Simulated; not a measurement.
# PbS: a listed cell, distorted in several ways

Aim: see how energy, forces, stress and gap of PbS answer to further strains and shifts, distortions that keep the symmetry. Nothing is relaxed unless a step says so.

Program: an electronic-structure code. Level of theory: DFT PBE, scalar-relativistic, plane waves, PAW. These are calculated values, not measurements.

2 further runs of the same task are left out: 1 that didn't finish, 1 set aside as unsound or not needed.

### Step 1. The structure to begin with

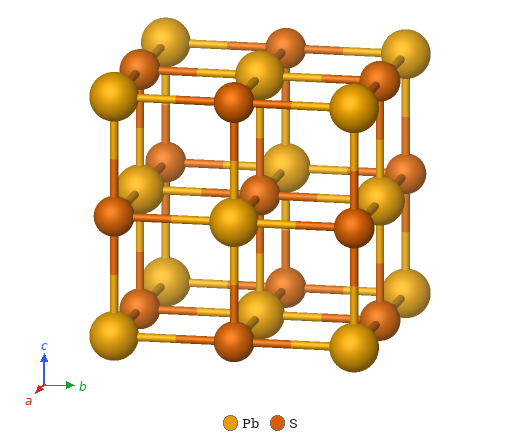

Start, viewed slightly off an axis; lead amber, sulfur orange. Atoms on the faces are drawn again on the opposite ones. The cell drawn here is the conventional one.

Structure file:

```
Pb S
1.0
     0.00000    2.96500    2.96500
     2.96500    0.00000    2.96500
     2.96500    2.96500    0.00000
Pb S
1 1
Cartesian
  0.0000 0.0000 0.0000
  2.9650 2.9650 2.9650
```

The structure comes from the Crystallography Open Database.

### Step 2. A distortion that keeps the symmetry

What differs from the listed cell: strain xx, yy, zz, yz, xz, xy = +1.4, +1.4, +1.4, +0.0, +0.0, +0.0 %.

Input file input.yaml:

```yaml
crystal:
  lattice:
    - [0.0, 3.005917, 3.005917]
    - [3.005917, 0.0, 3.005917]
    - [3.005917, 3.005917, 0.0]
  atoms:
    - { symbol: Pb, position: [0.0, 0.0, 0.0] }
    - { symbol: S, position: [0.5, 0.5, 0.5] }
basis:
  ecutwfc: 420
kpoints:
  mp_grid: { grid: [10, 10, 10] }
hamiltonian:
  xc: pbe
scf:
  occupations: { method: gaussian, width: 0.05 }
output:
  forces: true
  stress: true
  eigenvalues: true
  write_density: true
  write_potential: true
  elf: true
  volumetric_format: npy
```

Started as:

```console
$ dft run input.yaml --threads 1 --pin off --max-ram 1331MiB --backend cpu --events-out ev --progress --plain --runs-dir out
```

Output:

```text
Warning: RAYON_NUM_THREADS=1 ignored (pool sized by the plan → 1); use --threads N
Engine: dft, x86_64-unknown-linux-gnu
Pseudopotentials: kind: paw
Pseudopotential: Pb, paw, valence charge 14, recommended cutoff 420 eV (normal), Pb.paw
Pseudopotential: S, paw, valence charge 6, recommended cutoff 420 eV (normal), S.paw
Functional definition: PBE
  parameter kappa = 0.804
  parameter beta = 0.06672455060314922
  exchange = pbe_x(kappa = kappa, mu = beta*pi^2/3)
  correlation = pbe_c(beta = beta)
Crystal: 2 atoms, lattice volume = 54.320 Å³
Basis set: ecut = 420 eV, 1067 PW (Γ), exchange–correlation on 60×60×60 points (8 copies of the dense FFT grid, shifted against one another)
Bands: 14, of which v1, the nominal top of the filled ones, is band 10 counted from 1 (9 counted from 0)
Symmetry: 48 space group operations
Space group: Fm-3m (ITA 225), of the structure as read, at distance tolerance 3.8e-5 Å
k-points: 47 of 1000
Non-local potential: Pb, projectors of the file, l = 0: 2, l = 1: 2, l = 2: 2, l = 3: 2
Non-local potential: S, projectors of the file, l = 0: 2, l = 1: 2, l = 2: 2
PAW form: soft (Blöchl's): semilocal exchange-correlation on the pseudo side does not see the compensation charge
PAW one-centre angular grid: Pb, 590 points (default); XC on 64 Gauss nodes
PAW one-centre angular grid: S, 110 points (default); XC on 64 Gauss nodes
Initial density: superposition of atomic densities (neutral atoms: chi_scale 0, normalization atom), corrected by the library's trained network
Initial wavefunctions: pseudopotential atomic-orbital guess
Functional: x = pbe(κ = 0.804, μ = 0.2195149727645171), c = pbe(β = 0.06672455060314922)
SCF iter   1: F=—  HF=-12809.572445 eV  |F-HF|=—  |Δ(HF+E_count)|=         —  Δρ=1.11e-3  dr2=1.16e-3  ethr=1.77e-3  ⟨swp⟩=6.0  Hψ=3875  notcnv=0
preconditioner: auto → none  [insulator: Δε(μ)=0.506 eV  Ē_g=15.333 eV  σ=0.050 eV  W_gap=1.00  n_scr=14 (ndim 8)  ℏωp=22.5 eV  f_vac=0.003  D(μ)=0.00/eV (n_scr^D=0)  ε∞_Penn≈3.2]
SCF iter   2: F=—  HF=-12809.571127 eV  |F-HF|=—  |Δ(HF+E_count)|=   1.32e-3  Δρ=4.89e-4  dr2=1.31e-4  ethr=5.80e-6  ⟨swp⟩=2.1  Hψ=1458  notcnv=0
SCF iter   3: F=—  HF=-12809.571129 eV  |F-HF|=—  |Δ(HF+E_count)|=   1.98e-6  Δρ=1.68e-4  dr2=1.61e-5  ethr=6.57e-7  ⟨swp⟩=2.0  Hψ=1041  notcnv=0
SCF iter   4: F=—  HF=-12809.571133 eV  |F-HF|=—  |Δ(HF+E_count)|=   3.85e-6  Δρ=4.75e-5  dr2=1.30e-6  ethr=8.04e-8  ⟨swp⟩=2.1  Hψ=818  notcnv=0
iter 5 did not close the SCF: its close was put off for the readings that it lacked (scf_convergence_deferred on its scf_iter line)
SCF iter   5: F=-12809.571133 eV  HF=-12809.571133 eV  |F-HF|=3.96e-9  |Δ(HF+E_count)|=   2.88e-7  Δρ=5.43e-6  dr2=1.51e-8  ethr=6.48e-9  ⟨swp⟩=2.6  Hψ=1099  notcnv=0
SCF iter   6: F=-12809.571133 eV  HF=-12809.571133 eV  |F-HF|=3.82e-11  |Δ(HF+E_count)|=   4.01e-9  Δρ=3.46e-7  dr2=4.66e-11  ethr=7.53e-11  ⟨swp⟩=5.9  Hψ=3863  notcnv=0
SCF 1 converged in 6 iterations: F = -12809.571133 eV  dr2 = 4.66e-11
SCF converged after 6 iterations
Free energy (F): -12809.571133 eV
Harris-Foulkes:  -12809.571133 eV  (|F-HF|=3.82e-11)
Internal energy: -12809.571133 eV  (E = F + TS)
E sigma→0 (E₀):  -12809.571133 eV
Fermi energy:    8.040229 eV
--- Per-component energies (eV) ---
  E_band       = -65.139009
  E_kinetic    = 392.522747
  E_local      = -1251.056684  (includes V_loc(G=0)·N_el)
  E_nonlocal   = 378.446643
  E_hartree    = 485.033247
  E_xc         = -318.109028
  E_vxc        = -219.910153  (∫ρ·V_xc dr)
  E_paw        = -11003.274151  (= ΣΔE_a)
  E_vpaw       = -335.208276  (= ΣTr[D̂ρ^β])
  E_aug_tail   = 0.000051  (compensation charges beyond the density's cutoff)
  E_ewald      = -1493.133959
  E_smearing   = -0.000000  (= −TS)
  E_closure    = 0.000000  (closes the sum)
  Σ components = -12809.571133   (vs F -12809.571133, Δ=0.00e0)
--- Forces (eV/Å), atoms counted from 1 ---
  atom   1  Pb    -0.00000000     0.00000000     0.00000000
  atom   2  S      0.00000000    -0.00000000     0.00000000
  max |Σ_I F_I| component: 7.36e-30 eV/Å
--- Stress (GPa, compression-positive) ---
       -0.076389       0.000000       0.000000
        0.000000      -0.076389      -0.000000
        0.000000      -0.000000      -0.076389
  P = ⅓ Tr σ = -0.0764 GPa (-0.764 kbar)
--- Band table (eV; the first three rows and the last of 47) ---
  k-point 0: bands = ["-8.9442", "-8.9442", "-8.9442", "-8.9274", "-8.9274", "-5.4151", "1.7275", "5.8494", "5.8494", "5.8494", "12.9207", "12.9207", "12.9207", "14.6287"]
  k-point 1: bands = ["-8.9438", "-8.9421", "-8.9421", "-8.9282", "-8.9282", "-5.3349", "1.4683", "5.8741", "5.8741", "6.0412", "12.0974", "12.4217", "12.4217", "14.5859"]
  k-point 2: bands = ["-8.9427", "-8.9422", "-8.9422", "-8.9248", "-8.9248", "-5.1056", "0.8402", "5.9464", "5.9464", "6.4787", "10.7950", "11.5063", "11.5063", "14.5889"]
  k-point 46: bands = ["-9.0197", "-8.9411", "-8.9230", "-8.9184", "-8.8922", "-3.8701", "0.0854", "3.4617", "3.9664", "6.5752", "10.4192", "12.2611", "12.7009", "15.0920"]
```

Run time: 7 s. Hardware: 1 thread of an x86-64 CPU, shared host; peak memory 0.35 GiB.

The maps below are laid out on this run's own conventional cell (a, b, c = 6.012, 6.012, 6.012 Å).

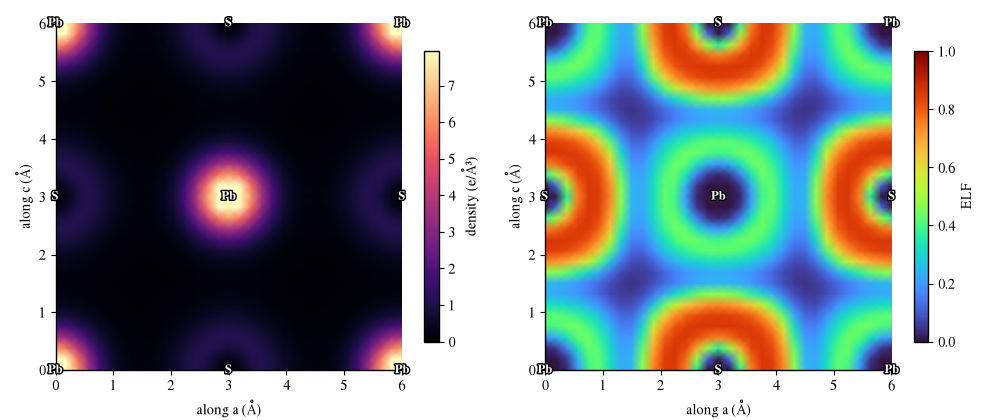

Density (left) and ELF (right) in a lattice plane of the grid's cell (edges 6.01 and 6.01 Å, at 0.000 of the third edge), which holds Pb and S. Only atoms in the plane are labelled; the density scale stops at 7.94 e/Å³. Both are smooth fields of the valence electrons: close to the nuclei they are not physical.

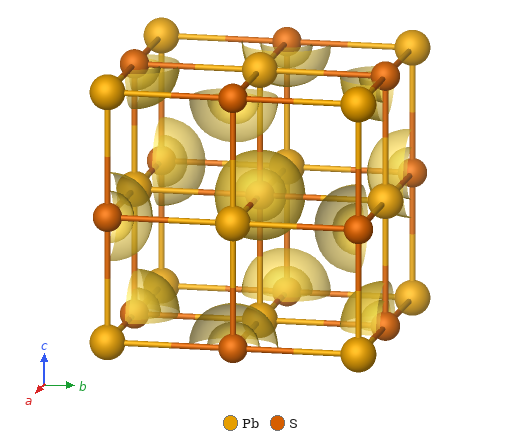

Surface of ELF = 0.80, drawn in one cell.

Outside the cores ELF peaks at 0.86 in the shell around S, 0.8 Å from S.

### Step 3. Variant: ecutrho_ratio 12, dispersion d4

input.yaml: that of step 2 with these lines changed.

```diff
@@ -10,2 +10,3 @@
   ecutwfc: 420
+  ecutrho_ratio: 12
 kpoints:
@@ -14,2 +15,3 @@
   xc: pbe
+  dispersion: d4
 scf:
@@ -18,7 +20,3 @@
   forces: true
+  eigenvalues: true
   stress: true
-  eigenvalues: true
-  write_density: true
-  write_potential: true
-  elf: true
-  volumetric_format: npy
```

Started as:

```console
$ dft run input.yaml --threads 1 --pin off --max-ram 1331MiB --backend cpu --events-out ev --progress --plain --runs-dir out
```

Output:

```text
Warning: RAYON_NUM_THREADS=1 ignored (pool sized by the plan → 1); use --threads N
[... 9 set-up lines as earlier in the session ...]
Crystal: 2 atoms, lattice volume = 54.320 Å³
Basis set: ecut = 420 eV, 1067 PW (Γ), exchange–correlation on 100×100×100 points (8 copies of the dense FFT grid, shifted against one another)
Bands: 14, of which v1, the nominal top of the filled ones, is band 10 counted from 1 (9 counted from 0)
[... 2 set-up lines as earlier in the session ...]
k-points: 47 of 1000
[... 8 set-up lines as earlier in the session ...]
SCF iter   1: F=—  HF=-12810.304140 eV  |F-HF|=—  |Δ(HF+E_count)|=         —  Δρ=1.12e-3  dr2=1.16e-3  ethr=1.77e-3  ⟨swp⟩=6.0  Hψ=3875  notcnv=0
preconditioner: auto → none  [insulator: Δε(μ)=0.506 eV  Ē_g=15.333 eV  σ=0.050 eV  W_gap=1.00  n_scr=14 (ndim 8)  ℏωp=22.5 eV  f_vac=0.002  D(μ)=0.00/eV (n_scr^D=0)  ε∞_Penn≈3.2]
SCF iter   2: F=—  HF=-12810.302812 eV  |F-HF|=—  |Δ(HF+E_count)|=   1.33e-3  Δρ=4.95e-4  dr2=1.31e-4  ethr=5.80e-6  ⟨swp⟩=2.1  Hψ=1458  notcnv=0
SCF iter   3: F=—  HF=-12810.302812 eV  |F-HF|=—  |Δ(HF+E_count)|=   4.59e-7  Δρ=1.71e-4  dr2=1.61e-5  ethr=6.57e-7  ⟨swp⟩=2.0  Hψ=1041  notcnv=0
SCF iter   4: F=—  HF=-12810.302819 eV  |F-HF|=—  |Δ(HF+E_count)|=   6.96e-6  Δρ=4.79e-5  dr2=1.30e-6  ethr=8.04e-8  ⟨swp⟩=2.1  Hψ=820  notcnv=0
iter 5 did not close the SCF: its close was put off for the readings that it lacked (scf_convergence_deferred on its scf_iter line)
SCF iter   5: F=-12810.302819 eV  HF=-12810.302819 eV  |F-HF|=4.34e-9  |Δ(HF+E_count)|=   2.71e-7  Δρ=5.48e-6  dr2=1.50e-8  ethr=6.50e-9  ⟨swp⟩=2.6  Hψ=1097  notcnv=0
SCF iter   6: F=-12810.302819 eV  HF=-12810.302819 eV  |F-HF|=3.64e-11  |Δ(HF+E_count)|=   3.63e-9  Δρ=3.57e-7  dr2=4.73e-11  ethr=7.51e-11  ⟨swp⟩=2.3  Hψ=2422  notcnv=0
WARN: dispersion: an atom stands within reach of a switch of its C6 between two reference coordination numbers of its element: through that C6 alone, e_disp changes by 0.025 eV or more while the distances to its neighbours run over a stretch of 0.05 Å that contains this geometry (sites counted from 0 in the run's list of atoms or, in a supercell that it derives, in that cell's: here a list of 2) — site 0 (Pb): coordination number 3.598 (about 3.19 to 4.01 with every neighbour 0.05 Å farther or nearer), switch near 3.282 between the references 3.764 (weight 0.97) and 2.800 (weight 0.03), e_disp changing by some 0.05 eV. This is how the published method behaves, and the energy and the forces stay consistent. Where you compare this geometry's total energy with another's, compare their components.e_disp too, and, where the geometries are yours to choose, keep both on one side of the switch, which a site's coordination number tells: a relaxation that ends in reach of it can search the other side under relax.adjacent_minimum: search, except where no move that the cell, the constraints and the symmetry allow carries the atom there
SCF 1 converged in 6 iterations: F = -12810.302819 eV  dr2 = 4.73e-11
SCF converged after 6 iterations
Free energy (F): -12810.302819 eV
Harris-Foulkes:  -12810.302819 eV  (|F-HF|=3.64e-11)
Internal energy: -12810.302819 eV  (E = F + TS)
E sigma→0 (E₀):  -12810.302819 eV
Fermi energy:    8.040229 eV
--- Per-component energies (eV) ---
  E_band       = -65.139000
  E_kinetic    = 392.522738
  E_local      = -1251.056617  (includes V_loc(G=0)·N_el)
  E_nonlocal   = 378.446640
  E_hartree    = 485.033243
  E_xc         = -318.109030
  E_vxc        = -219.910136  (∫ρ·V_xc dr)
  E_paw        = -11003.274150  (= ΣΔE_a)
  E_vpaw       = -335.208279  (= ΣTr[D̂ρ^β])
  E_aug_tail   = -0.000000  (compensation charges beyond the density's cutoff)
  E_ewald      = -1493.133959
  E_disp       = -0.731682  (pairwise vdW)
  E_smearing   = -0.000000  (= −TS)
  E_closure    = 0.000000  (closes the sum)
  Σ components = -12810.302819   (vs F -12810.302819, Δ=0.00e0)
--- Forces (eV/Å), atoms counted from 1 ---
  atom   1  Pb    -0.00000000     0.00000000    -0.00000000
  atom   2  S      0.00000000    -0.00000000    -0.00000000
  max |Σ_I F_I| component: 3.42e-30 eV/Å
--- Stress (GPa, compression-positive) ---
       -1.587617      -0.000000       0.000000
       -0.000000      -1.587617      -0.000000
        0.000000       0.000000      -1.587617
  P = ⅓ Tr σ = -1.5876 GPa (-15.876 kbar)
--- Band table (eV; the first three rows and the last of 47) ---
  k-point 0: bands = ["-8.9442", "-8.9442", "-8.9442", "-8.9274", "-8.9274", "-5.4151", "1.7275", "5.8494", "5.8494", "5.8494", "12.9207", "12.9207", "12.9207", "14.6287"]
  k-point 1: bands = ["-8.9438", "-8.9421", "-8.9421", "-8.9282", "-8.9282", "-5.3349", "1.4683", "5.8741", "5.8741", "6.0412", "12.0974", "12.4217", "12.4217", "14.5859"]
  k-point 2: bands = ["-8.9427", "-8.9422", "-8.9422", "-8.9248", "-8.9248", "-5.1056", "0.8402", "5.9464", "5.9464", "6.4787", "10.7950", "11.5063", "11.5063", "14.5889"]
  k-point 46: bands = ["-9.0197", "-8.9411", "-8.9230", "-8.9184", "-8.8922", "-3.8701", "0.0854", "3.4617", "3.9664", "6.5752", "10.4192", "12.2611", "12.7009", "15.0920"]
```

Wall time 6.8 s (1 thread of an x86-64 CPU, shared host); peak memory 0.45 GiB.

```tsv
run	ending	energy change	pressure (GPa)	gap (eV)	force (eV/Å)	cycles	time
step 2	converged	0	-0.1	0.50	0.00	6	7 s
variant	converged	-365.8 meV/atom (offset of the dispersion model)	-1.6	0.50	0.00	6	6.8 s
```

Changing the numerical grids and dispersion term moves the energy by -365.8 meV/atom, and the pressure goes from -0.1 to -1.6 GPa.

### Step 4. A distortion that keeps the symmetry

The change: strain xx, yy, zz, yz, xz, xy = -0.4, -0.4, -0.4, +0.0, +0.0, +0.0 %.

Input file input.yaml:

```yaml
crystal:
  lattice:
    - [0.0, 2.95210225, 2.95210225]
    - [2.95210225, 0.0, 2.95210225]
    - [2.95210225, 2.95210225, 0.0]
  atoms:
    - { symbol: Pb, position: [0.0, 0.0, 0.0] }
    - { symbol: S, position: [0.5, 0.5, 0.5] }
basis:
  ecutwfc: 420
kpoints:
  mp_grid: { grid: [10, 10, 10] }
hamiltonian:
  xc: pbe
scf:
  occupations: { method: gaussian, width: 0.05 }
output:
  forces: true
  stress: true
  eigenvalues: true
```

Started as:

```console
$ dft run input.yaml --threads 1 --pin off --max-ram 1331MiB --backend cpu --events-out ev --progress --plain --runs-dir out
```

Output:

```text
Warning: RAYON_NUM_THREADS=1 ignored (pool sized by the plan → 1); use --threads N
[... 9 set-up lines as earlier in the session ...]
Crystal: 2 atoms, lattice volume = 51.455 Å³
Basis set: ecut = 420 eV, 965 PW (Γ), exchange–correlation on 60×60×60 points (8 copies of the dense FFT grid, shifted against one another)
Bands: 14, of which v1, the nominal top of the filled ones, is band 10 counted from 1 (9 counted from 0)
[... 1 set-up line as earlier in the session ...]
Space group: Fm-3m (ITA 225), of the structure as read, at distance tolerance 3.7e-5 Å
k-points: 47 of 1000
[... 8 set-up lines as earlier in the session ...]
SCF iter   1: F=—  HF=-12809.546392 eV  |F-HF|=—  |Δ(HF+E_count)|=         —  Δρ=9.48e-4  dr2=7.16e-4  ethr=1.77e-3  ⟨swp⟩=6.3  Hψ=3933  notcnv=0
preconditioner: auto → none  [insulator: Δε(μ)=0.311 eV  Ē_g=15.503 eV  σ=0.050 eV  W_gap=1.00  n_scr=14 (ndim 8)  ℏωp=23.2 eV  f_vac=0.000  D(μ)=0.00/eV (n_scr^D=0)  ε∞_Penn≈3.2]
SCF iter   2: F=—  HF=-12809.545208 eV  |F-HF|=—  |Δ(HF+E_count)|=   1.18e-3  Δρ=4.88e-4  dr2=1.26e-4  ethr=3.58e-6  ⟨swp⟩=2.1  Hψ=1525  notcnv=0
SCF iter   3: F=—  HF=-12809.545208 eV  |F-HF|=—  |Δ(HF+E_count)|=   2.02e-8  Δρ=1.82e-4  dr2=1.70e-5  ethr=6.30e-7  ⟨swp⟩=2.3  Hψ=1068  notcnv=0
SCF iter   4: F=—  HF=-12809.545221 eV  |F-HF|=—  |Δ(HF+E_count)|=   1.29e-5  Δρ=4.38e-5  dr2=1.00e-6  ethr=8.49e-8  ⟨swp⟩=2.0  Hψ=852  notcnv=0
iter 5 did not close the SCF: its close was put off for the readings that it lacked (scf_convergence_deferred on its scf_iter line)
SCF iter   5: F=-12809.545221 eV  HF=-12809.545221 eV  |F-HF|=2.06e-8  |Δ(HF+E_count)|=   1.14e-7  Δρ=7.35e-6  dr2=2.94e-8  ethr=5.01e-9  ⟨swp⟩=2.0  Hψ=1124  notcnv=0
SCF iter   6: F=-12809.545221 eV  HF=-12809.545221 eV  |F-HF|=2.18e-10  |Δ(HF+E_count)|=   7.16e-9  Δρ=7.74e-7  dr2=2.86e-10  ethr=1.47e-10  ⟨swp⟩=2.7  Hψ=2792  notcnv=0
SCF 1 converged in 6 iterations: F = -12809.545221 eV  dr2 = 2.86e-10
SCF converged after 6 iterations
Free energy (F): -12809.545221 eV
Harris-Foulkes:  -12809.545221 eV  (|F-HF|=2.18e-10)
Internal energy: -12809.545221 eV  (E = F + TS)
E sigma→0 (E₀):  -12809.545221 eV
Entropy (-TS):   -0.000000 eV (-0.000 meV/atom)
Fermi energy:    8.845491 eV
--- Per-component energies (eV) ---
  E_band       = -51.728226
  E_kinetic    = 394.191969
  E_local      = -1211.258500  (includes V_loc(G=0)·N_el)
  E_nonlocal   = 378.579288
  E_hartree    = 471.506956
  E_xc         = -318.805540
  E_vxc        = -220.858372  (∫ρ·V_xc dr)
  E_paw        = -11003.406703  (= ΣΔE_a)
  E_vpaw       = -335.397253  (= ΣTr[D̂ρ^β])
  E_aug_tail   = 0.000051  (compensation charges beyond the density's cutoff)
  E_ewald      = -1520.352743
  E_smearing   = -0.000000  (= −TS)
  E_closure    = 0.000000  (closes the sum)
  Σ components = -12809.545221   (vs F -12809.545221, Δ=0.00e0)
--- Forces (eV/Å), atoms counted from 1 ---
  atom   1  Pb    -0.00000000     0.00000000     0.00000000
  atom   2  S      0.00000000    -0.00000000    -0.00000000
  max |Σ_I F_I| component: 5.29e-30 eV/Å
--- Stress (GPa, compression-positive) ---
        3.124606       0.000000       0.000000
        0.000000       3.124606       0.000000
       -0.000000       0.000000       3.124606
  P = ⅓ Tr σ = 3.1246 GPa (31.246 kbar)
--- Band table (eV; the first three rows and the last of 47) ---
  k-point 0: bands = ["-8.1838", "-8.1838", "-8.1838", "-8.1683", "-8.1683", "-5.0538", "2.6697", "6.4257", "6.4257", "6.4257", "13.9271", "13.9271", "13.9271", "15.3329"]
  k-point 1: bands = ["-8.1834", "-8.1815", "-8.1815", "-8.1692", "-8.1692", "-4.9662", "2.3510", "6.4533", "6.4533", "6.6699", "13.0152", "13.3551", "13.3551", "15.3336"]
  k-point 2: bands = ["-8.1842", "-8.1842", "-8.1824", "-8.1627", "-8.1627", "-4.7149", "1.6086", "6.5339", "6.5339", "7.1977", "11.6436", "12.3543", "12.3543", "15.3552"]
  k-point 46: bands = ["-8.2928", "-8.1806", "-8.1638", "-8.1524", "-8.1195", "-3.2874", "0.7410", "3.8747", "4.4125", "7.2745", "11.2633", "13.0609", "13.6129", "16.0438"]
```

Wall time 4.4 s (1 thread of an x86-64 CPU, shared host); peak memory 0.36 GiB.

(Part 1 of 2 ends here.)
